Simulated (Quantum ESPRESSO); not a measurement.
# Atoms in HfC

HfC, cubic, space group Fm3̄m (No. 225), with a = 4.578 Å. The picture shows the structure after relaxing cell and atoms with LDA in Quantum ESPRESSO.

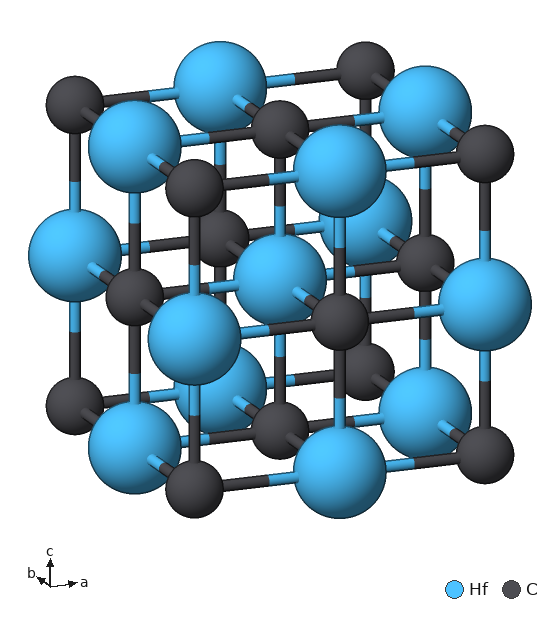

An atom on a face belongs half to this cell, one on an edge a quarter and one at a corner an eighth, since the neighbouring cells share it. That gives:

| element | place | drawn | share of each | atoms |
| --- | --- | --- | --- | --- |
| Hf | on an edge | 12 | 1/4 | 3 |
| Hf | inside | 1 | 1 | 1 |
| C | at a corner | 8 | 1/8 | 1 |
| C | on a face | 6 | 1/2 | 3 |

So the cell holds 4 Hf and 4 C, which is four formula units of HfC.

Its volume is 95.94 Å³ and the atoms in it weigh 762.00 u, so the density is 762.00 × 1.6605 / 95.94 = 13.19 g/cm³.

Cost of the run (Quantum ESPRESSO's pw.x, cell relaxation, LDA, HfC, 2 atoms, k-mesh 12×12×12, cutoff 612.3 eV): 35 s of wall time on 4 MPI ranks of Arm Neoverse N1, shared host.

[This study's Quantum ESPRESSO runs used version 7.5.]
